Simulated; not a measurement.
# BrClFHOSn: one molecule under many settings

Aim: run BrClFHOSn under a spread of inputs, and see what each costs and gives.

The runs use an electronic-structure code, Gaussian basis; the settings change from run to run.

### 1 The relaxed structure

An earlier PBE0-D4 in a triple-zeta def2 set relaxation fixed the geometry. Sn takes a core potential in def2 sets; no spin-orbit term is included.

SMILES `[OH][Sn]([F])([Cl])[Br]`, 6 atoms, charge 0, spin multiplicity 1.

Atoms are counted from 1 here; the program's logs count them from 0.

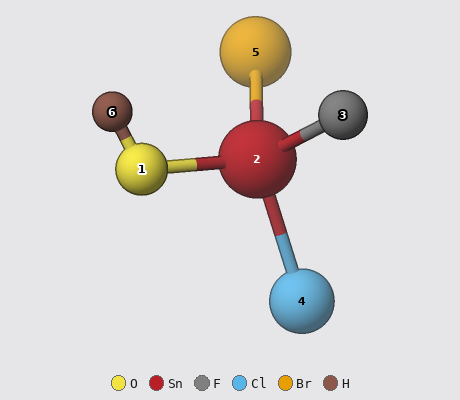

The structure; oxygen yellow, tin red, fluorine grey, chlorine blue, bromine amber, hydrogen brown; atoms are numbered from 1 in the order of the file.

### 2 r2SCAN0/def2-TZVPD

Set apart from the defaults: coordinates scaled by 1.25.

in.yaml

```yaml
crystal:
  periodic: [false, false, false]
  atoms:
    - {symbol: O, position_ang: [-0.425331, -0.149128, 1.941625]}
    - {symbol: Sn, position_ang: [0.012205, -0.192470, -0.429600]}
    - {symbol: F, position_ang: [2.209731, -1.025433, -0.762013]}
    - {symbol: Cl, position_ang: [-1.793045, -2.044355, -1.617664]}
    - {symbol: Br, position_ang: [-0.076592, 2.573305, -1.697893]}
    - {symbol: H, position_ang: [0.125657, 0.757956, 2.507668]}
basis:
  gaussian: {orbitals: def2-TZVPD}
hamiltonian: {xc: {name: r2SCAN0}}
```

Started as:

```console
$ dft run in.yaml --threads 4 --pin off --events-out ev --progress --plain --max-ram 10444MiB
```

Standard output:

```text
Functional definition: r2SCAN0
  name "r2SCAN0"
  cite "Bursch, Neugebauer, Ehlert & Grimme, J. Chem. Phys. 156, 134105 (2022) doi:10.1063/5.0086040"
  cite "Furness, Kaplan, Ning, Perdew & Sun, J. Phys. Chem. Lett. 11, 8208 (2020) doi:10.1021/acs.jpclett.0c02405"
  cite "Furness, Kaplan, Ning, Perdew & Sun, J. Phys. Chem. Lett. 11, 9248 (2020) doi:10.1021/acs.jpclett.0c03077"
  parent r2scan
  parameter a = 0.25
  parameter k0 = 0.174
  parameter k1 = 0.065
  parameter a1 = 4.9479
  exchange = (1 - a)*r2scan_x(k0 = k0, k1 = k1, a1 = a1) + a*exact_x
  correlation = r2scan_c
1700 factors; their error is unknown
mean field evaluation 1: about -93166.7747 eV, gradient 7.2e1 eV
mean field evaluation 2: about -93005.7307 eV, gradient 2.4e2 eV
mean field evaluation 4: about -93175.0690 eV, gradient 3.0e1 eV
mean field evaluation 8: about -93177.6270 eV, gradient 6.8e-1 eV
mean field evaluation 16: about -93178.0604 eV, gradient 1.2e-3 eV
mean field -93178.06042295 eV, -3424.2305621855 hartree, gradient 6.0e-5 eV, S^2 0.000000; 0 other end points of the search recorded, 0 dependent functions left out
reference -93178.06044819 eV, -3424.2305631133 hartree; 46, 46 occupied and 202, 202 virtual orbitals, 1700 factors
Total energy: -93178.06044819 eV, -3424.2305631133 hartree
```

Run time: 8 s. Hardware: 4 threads of Arm Neoverse V2, shared host; peak memory 0.79 GiB.

### 3 RPA/def2-SVP

This run has a point charge of 2.00 e beside it, correlated electrons set to all.

in.yaml

```yaml
crystal:
  periodic: [false, false, false]
  atoms:
    - {symbol: O, position_ang: [-0.340264, -0.119302, 1.553300]}
    - {symbol: Sn, position_ang: [0.009764, -0.153976, -0.343680]}
    - {symbol: F, position_ang: [1.767785, -0.820346, -0.609611]}
    - {symbol: Cl, position_ang: [-1.434436, -1.635484, -1.294131]}
    - {symbol: Br, position_ang: [-0.061274, 2.058644, -1.358314]}
    - {symbol: H, position_ang: [0.100525, 0.606365, 2.006135]}
basis:
  gaussian: {orbitals: def2-SVP, point_charges: [{charge: 2.00, position_ang: [4.789, -0.505, 0.005]}]}
hamiltonian: {xc: {name: HF}}
correlation: {method: rpa, electrons: all}
```

The command is unchanged.

Standard output:

```text
Functional definition: HF
  name "HF"
  cite "Fock, Z. Phys. 61, 126 (1930) doi:10.1007/BF01340294"
  parent pbe
  exchange = exact_x
  correlation = 0
1110 factors; integrals over basis functions are off by at most 4.2e-4 eV
mean field evaluation 1: about -93051.1719 eV, gradient 4.4e1 eV
mean field evaluation 2: about -93051.2819 eV, gradient 4.4e1 eV
mean field evaluation 4: about -93055.0460 eV, gradient 2.4e0 eV
mean field evaluation 8: about -93055.0787 eV, gradient 2.7e-1 eV
mean field -93055.07904453 eV, -3419.7110798884 hartree, gradient 2.9e-6 eV, S^2 0.000000; 0 other end points of the search recorded, 0 dependent functions left out
reference -93055.07904453 eV, -3419.7110798884 hartree; 46, 46 occupied and 63, 63 virtual orbitals, 1110 factors
Total energy: -93081.62509437 eV, -3420.6866292265 hartree
```

It took 1.7 s on 4 threads of Arm Neoverse V2, shared host; peak memory 0.27 GiB.

### 4 BLYP/def2-TZVP

Set apart from the defaults: charge +1, multiplicity 2, atoms shaken by 0.03 Å, relativity set to none.

in.yaml

```yaml
crystal:
  periodic: [false, false, false]
  atoms:
    - {symbol: O, position_ang: [-0.351259, -0.090971, 1.527700]}
    - {symbol: Sn, position_ang: [0.013972, -0.115943, -0.335810]}
    - {symbol: F, position_ang: [1.755424, -0.862373, -0.616040]}
    - {symbol: Cl, position_ang: [-1.389352, -1.611567, -1.263508]}
    - {symbol: Br, position_ang: [-0.066566, 2.070940, -1.368247]}
    - {symbol: H, position_ang: [0.096352, 0.607012, 1.992667]}
basis:
  gaussian: {orbitals: def2-TZVP}
total_charge: 1
magnetization: {spin_polarized: true, initial_magnetization: 1}
hamiltonian: {xc: {name: BLYP}, pseudopotentials: {relativity: none}}
output: {forces: true}
```

The command is unchanged.

Standard output, shortened:

```text
Functional definition: BLYP
  name "BLYP"
  cite "Becke, Phys. Rev. A 38, 3098 (1988) doi:10.1103/PhysRevA.38.3098"
  cite "Lee, Yang & Parr, Phys. Rev. B 37, 785 (1988) doi:10.1103/PhysRevB.37.785"
[...]
1371 factors; their error is unknown
[...]
mean field -93175.04646720 eV, -3424.1198013549 hartree, gradient 1.7e-6 eV, S^2 0.752025; 10 other end points of the search recorded, 0 dependent functions left out
[...]
reference -93175.04682117 eV, -3424.1198143629 hartree; 46, 45 occupied and 157, 158 virtual orbitals, 1371 factors
Total energy: -93175.04682117 eV, -3424.1198143629 hartree
Atom 0 at    -0.351259    -0.090971     1.527700 Å, force    -1.108533    -0.759095     1.185929 eV/Å
Atom 1 at     0.013972    -0.115943    -0.335810 Å, force     1.413733    -0.779399    -0.975076 eV/Å
Atom 2 at     1.755424    -0.862373    -0.616040 Å, force     0.182211     0.042920     0.007007 eV/Å
Atom 3 at    -1.389352    -1.611567    -1.263508 Å, force    -1.075003    -0.953803    -0.705966 eV/Å
Atom 4 at    -0.066566     2.070940    -1.368247 Å, force    -0.139306     1.395086    -0.656001 eV/Å
Atom 5 at     0.096352     0.607012     1.992667 Å, force     0.726899     1.054291     1.144107 eV/Å
Dipole moment:    -0.315945     0.456486     0.194108 e Å
```

Run time: 26 s. Hardware: 4 threads of Arm Neoverse V2, shared host; peak memory 0.63 GiB.

Largest force 1.886 eV/Å, ⟨S²⟩ 0.752.

### 5 rPW86-PBE/def2-TZVPP

This run has charge +1, multiplicity 2, high accuracy.

in.yaml

```yaml
crystal:
  periodic: [false, false, false]
  atoms:
    - {symbol: O, position_ang: [-0.340264, -0.119302, 1.553300]}
    - {symbol: Sn, position_ang: [0.009764, -0.153976, -0.343680]}
    - {symbol: F, position_ang: [1.767785, -0.820346, -0.609611]}
    - {symbol: Cl, position_ang: [-1.434436, -1.635484, -1.294131]}
    - {symbol: Br, position_ang: [-0.061274, 2.058644, -1.358314]}
    - {symbol: H, position_ang: [0.100525, 0.606365, 2.006135]}
basis:
  gaussian: {orbitals: def2-TZVPP}
total_charge: 1
magnetization: {spin_polarized: true, initial_magnetization: 1}
hamiltonian: {xc: {name: rPW86-PBE}}
accuracy: high
output: {forces: true}
```

Same command.

Standard output, shortened:

```text
Functional definition: rPW86-PBE
  name "rPW86-PBE"
  cite "Murray, Lee & Langreth, J. Chem. Theory Comput. 5, 2754 (2009) doi:10.1021/ct900365q"
  cite "Perdew, Burke & Ernzerhof, Phys. Rev. Lett. 77, 3865 (1996) doi:10.1103/PhysRevLett.77.3865"
  parent pbe
[...]
3546 factors; integrals over basis functions are off by at most 4.3e-9 eV
[...]
mean field -93222.93134138 eV, -3425.8795380232 hartree, gradient 1.6e-8 eV, S^2 0.752217; 10 other end points of the search recorded, 0 dependent functions left out
[...]
reference -93222.93135564 eV, -3425.8795385472 hartree; 46, 45 occupied and 170, 171 virtual orbitals, 3546 factors
Total energy: -93222.93135564 eV, -3425.8795385472 hartree
Atom 0 at    -0.340264    -0.119302     1.553300 Å, force    -0.683624    -0.266026     0.943712 eV/Å
Atom 1 at     0.009764    -0.153976    -0.343680 Å, force     0.639339    -0.769816    -0.627582 eV/Å
Atom 2 at     1.767785    -0.820346    -0.609611 Å, force     0.459041    -0.128430    -0.048871 eV/Å
Atom 3 at    -1.434436    -1.635484    -1.294131 Å, force    -0.648011    -0.518136    -0.411997 eV/Å
Atom 4 at    -0.061274     2.058644    -1.358314 Å, force    -0.158126     1.175373    -0.526677 eV/Å
Atom 5 at     0.100525     0.606365     2.006135 Å, force     0.391380     0.507034     0.671416 eV/Å
Dipole moment:    -0.313103     0.440841     0.203428 e Å
```

Run time: 100 s. Hardware: 4 threads of Arm Neoverse V2, shared host; peak memory 1.6 GiB.

Largest force 1.298 eV/Å, ⟨S²⟩ 0.752.

### 6 LC-wPBE/STO-3G

Set apart from the defaults: unrestricted orbitals.

Edit in.yaml of step 5 so:

```diff
@@ -10,7 +10,5 @@
 basis:
-  gaussian: {orbitals: def2-TZVPP}
-total_charge: 1
-magnetization: {spin_polarized: true, initial_magnetization: 1}
-hamiltonian: {xc: {name: rPW86-PBE}}
-accuracy: high
+  gaussian: {orbitals: STO-3G}
+magnetization: {spin_polarized: true, initial_magnetization: 0}
+hamiltonian: {xc: {name: LC-wPBE}}
 output: {forces: true}
```

The command is unchanged.

Standard output, shortened:

```text
Functional definition: LC-wPBE
  name "LC-wPBE"
  cite "Vydrov & Scuseria, J. Chem. Phys. 125, 234109 (2006) doi:10.1063/1.2409292"
  cite "Heyd & Scuseria, J. Chem. Phys. 120, 7274 (2004) doi:10.1063/1.1668634"
  cite "Ernzerhof & Perdew, J. Chem. Phys. 109, 3313 (1998) doi:10.1063/1.476928"
  cite "Perdew, Burke & Ernzerhof, Phys. Rev. Lett. 77, 3865 (1996) doi:10.1103/PhysRevLett.77.3865"
  parent pbe
[...]
798 factors; integrals over basis functions are off by at most 3.6e-5 eV
208 factors; integrals over basis functions are off by at most 1.7e-6 eV
[...]
mean field -248674.03146935 eV, -9138.6020991861 hartree, gradient 3.3e-5 eV, S^2 0.000000; 0 other end points of the search recorded, 0 dependent functions left out
[...]
reference -248674.03146935 eV, -9138.6020991862 hartree; 60, 60 occupied and 5, 5 virtual orbitals, 798 factors
Total energy: -248674.03146935 eV, -9138.6020991862 hartree
Atom 0 at    -0.340264    -0.119302     1.553300 Å, force    -1.542554    -2.501962    -1.657534 eV/Å
Atom 1 at     0.009764    -0.153976    -0.343680 Å, force     0.928987     0.700921     0.600398 eV/Å
Atom 2 at     1.767785    -0.820346    -0.609611 Å, force    -0.458893     0.098200     0.002832 eV/Å
Atom 3 at    -1.434436    -1.635484    -1.294131 Å, force    -0.231372    -0.121793    -0.072959 eV/Å
Atom 4 at    -0.061274     2.058644    -1.358314 Å, force    -0.086717    -0.436438     0.133292 eV/Å
Atom 5 at     0.100525     0.606365     2.006135 Å, force     1.390549     2.261073     0.993972 eV/Å
Dipole moment:     0.366137     0.256075     0.405187 e Å
```

Wall time 1.6 s (4 threads of Arm Neoverse V2, shared host).

Largest force 3.374 eV/Å, dipole 2.90 D, ⟨S²⟩ 0.000.

### 7 rPW86-PBE/def2-SVPD

Set apart from the defaults: charge +1, multiplicity 2, D3(BJ) dispersion, the search for lower states set to light.

Edit in.yaml of step 6 so:

```diff
@@ -10,5 +10,7 @@
 basis:
-  gaussian: {orbitals: STO-3G}
-magnetization: {spin_polarized: true, initial_magnetization: 0}
-hamiltonian: {xc: {name: LC-wPBE}}
+  gaussian: {orbitals: def2-SVPD}
+total_charge: 1
+magnetization: {spin_polarized: true, initial_magnetization: 1}
+hamiltonian: {xc: {name: rPW86-PBE}, dispersion: d3bj}
+scf: {lower_state_search: light}
 output: {forces: true}
```

Same command.

Standard output, shortened:

```text
Functional definition: rPW86-PBE
  name "rPW86-PBE"
  cite "Murray, Lee & Langreth, J. Chem. Theory Comput. 5, 2754 (2009) doi:10.1021/ct900365q"
  cite "Perdew, Burke & Ernzerhof, Phys. Rev. Lett. 77, 3865 (1996) doi:10.1103/PhysRevLett.77.3865"
  parent pbe
[...]
1502 factors; their error is unknown
[...]
mean field -93204.20354525 eV, -3425.1913042096 hartree, gradient 1.4e-6 eV, S^2 0.751923; 10 other end points of the search recorded, 0 dependent functions left out
[...]
reference -93204.20370036 eV, -3425.1913099099 hartree; 46, 45 occupied and 108, 109 virtual orbitals, 1502 factors
Total energy: -93204.37062451 eV, -3425.1974442593 hartree
Atom 0 at    -0.340264    -0.119302     1.553300 Å, force    -0.884249    -0.373870     1.408779 eV/Å
Atom 1 at     0.009764    -0.153976    -0.343680 Å, force     0.387063    -0.423645    -0.812802 eV/Å
Atom 2 at     1.767785    -0.820346    -0.609611 Å, force     1.182208    -0.395340    -0.164096 eV/Å
Atom 3 at    -1.434436    -1.635484    -1.294131 Å, force    -0.998135    -0.869484    -0.640187 eV/Å
Atom 4 at    -0.061274     2.058644    -1.358314 Å, force    -0.170229     1.406611    -0.639731 eV/Å
Atom 5 at     0.100525     0.606365     2.006135 Å, force     0.483342     0.655727     0.848036 eV/Å
Dipole moment:    -0.310462     0.455610     0.197336 e Å
```

Wall time 46 s (4 threads of Arm Neoverse V2, shared host); peak memory 0.63 GiB.

Largest force 1.705 eV/Å, ⟨S²⟩ 0.752.

### 8 LC-wPBE/x2c-TZVPPall

Options: charge -1, multiplicity 2, atoms shaken by 0.03 Å, high accuracy.

in.yaml

```yaml
crystal:
  periodic: [false, false, false]
  atoms:
    - {symbol: O, position_ang: [-0.296591, -0.111383, 1.498184]}
    - {symbol: Sn, position_ang: [0.073663, -0.188495, -0.326686]}
    - {symbol: F, position_ang: [1.742198, -0.834368, -0.530195]}
    - {symbol: Cl, position_ang: [-1.439288, -1.678384, -1.313415]}
    - {symbol: Br, position_ang: [-0.071827, 2.076606, -1.347305]}
    - {symbol: H, position_ang: [0.131529, 0.640211, 2.019888]}
basis:
  gaussian: {orbitals: x2c-TZVPPall}
total_charge: -1
magnetization: {spin_polarized: true, initial_magnetization: 1}
hamiltonian: {xc: {name: LC-wPBE}}
accuracy: high
```

The command is unchanged.

Standard output, shortened:

```text
Functional definition: LC-wPBE
  name "LC-wPBE"
  cite "Vydrov & Scuseria, J. Chem. Phys. 125, 234109 (2006) doi:10.1063/1.2409292"
  cite "Heyd & Scuseria, J. Chem. Phys. 120, 7274 (2004) doi:10.1063/1.1668634"
  cite "Ernzerhof & Perdew, J. Chem. Phys. 109, 3313 (1998) doi:10.1063/1.476928"
  cite "Perdew, Burke & Ernzerhof, Phys. Rev. Lett. 77, 3865 (1996) doi:10.1103/PhysRevLett.77.3865"
  parent pbe
[...]
3657 factors; integrals over basis functions are off by at most 4.5e-8 eV
693 factors; integrals over basis functions are off by at most 1.8e-9 eV
[...]
mean field -256321.29168844 eV, -9419.6337287387 hartree, gradient 4.9e-8 eV, S^2 0.755984; 0 other end points of the search recorded, 0 dependent functions left out
reference -256321.29168844 eV, -9419.6337287387 hartree; 61, 60 occupied and 165, 166 virtual orbitals, 3657 factors
Total energy: -256321.29168844 eV, -9419.6337287387 hartree
Relativity: scalar
```

It took 21 s on 4 threads of Arm Neoverse V2, shared host; peak memory 1.8 GiB.

⟨S²⟩ 0.756.

### 9 The runs in one table

| level | charge | multiplicity | geometry | functions | energy (eV) | time |
| --- | --- | --- | --- | --- | --- | --- |
| r2SCAN0/def2-TZVPD | 0 | 1 | scaled | 248 | -93178.060 | 8 s |
| RPA/def2-SVP | 0 | 1 | relaxed, point charge | 109 | -93081.625 | 1.7 s |
| BLYP/def2-TZVP | 1 | 2 | shaken | 203 | -93175.047 | 26 s |
| rPW86-PBE/def2-TZVPP | 1 | 2 | relaxed | 216 | -93222.931 | 100 s |
| LC-wPBE/STO-3G | 0 | 1 | relaxed | 65 | -248674.031 | 1.6 s |
| rPW86-PBE/def2-SVPD | 1 | 2 | relaxed | 154 | -93204.371 | 46 s |
| LC-wPBE/x2c-TZVPPall | -1 | 2 | shaken | 226 | -256321.292 | 21 s |

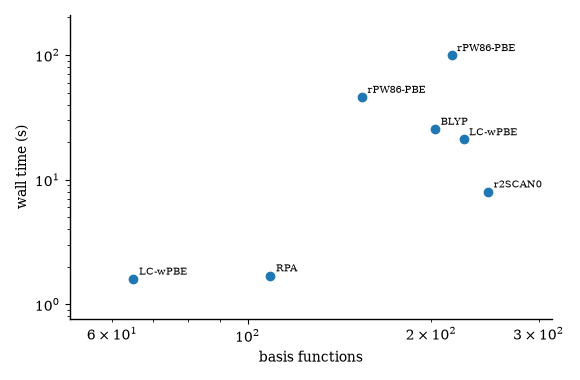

Wall time against the number of basis functions (shared host).

### 10 What came out

```
quantity                        value
    runs                            7
quickest        LC-wPBE/STO-3G, 1.6 s
 slowest  rPW86-PBE/def2-TZVPP, 100 s
```

**Reading.** The runs differ in state or geometry as well as level, so their energies can't be set against each other. Run time spans a factor of 62, from LC-wPBE/STO-3G to rPW86-PBE/def2-TZVPP. The jobs differ in tasks and options as well as level. At the PBE0-D4/def2-TZVP geometry and in the same state, runs without warnings or point charges leave forces up to 3.37 eV/Å (LC-wPBE/STO-3G).
